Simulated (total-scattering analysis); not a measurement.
# G(r) of glassy 74SiO₂–26MgO (mol %)

600 atoms of glassy 74SiO₂–26MgO (mol %) at 300 K were simulated by classical molecular dynamics, Morse and Coulomb pair potential with partial charges (Pedone, Malavasi, Menziani, Cormack and Segre, J. Phys. Chem. B 110, 11780 (2006)). The density is 3.64 g/cm³, the mean pressure 25.0 GPa. All curves are averages over 8.4 ps. How it was made: 600 atoms placed at random at 2.35 g/cm³, melted at 4000 K for 8 ps, cooled at 100 K/ps. So fast a quench leaves no time for crystals.

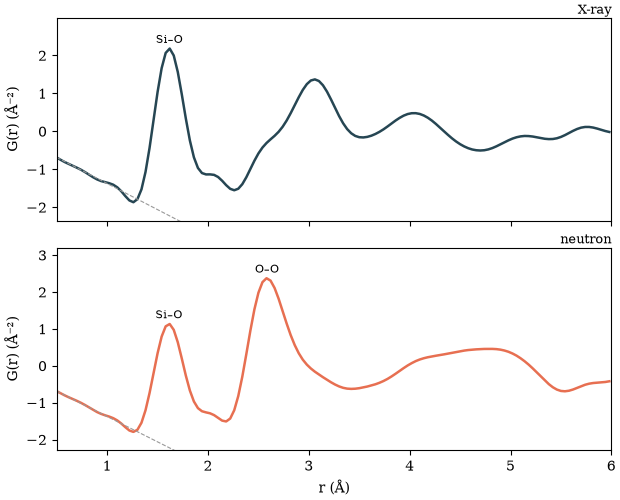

In the X-ray curve the peak at 1.62 Å comes mainly from Si–O pairs. In the neutron curve the peak at 1.61 Å comes mainly from Si–O pairs and that at 2.58 Å from O–O pairs. X-rays bring out Si–Si (14 % of their weight at Q = 0, 4 % for neutrons), neutrons O–O (48 % against 26 %). The dashed line is −4πρ₀r, with 0.1094 atoms per Å³; G(r) runs along it at small r, where there are no pairs. The curves include the broadening of a measurement up to Q = 18 Å⁻¹ with a Lorch window.

Cost of the run (LAMMPS, dynamics of 30121 steps in all, Mg19Si54O127, 600 atoms): 89 s of wall time on 1 thread of Intel Xeon Platinum 8488C (Sapphire Rapids), shared host.
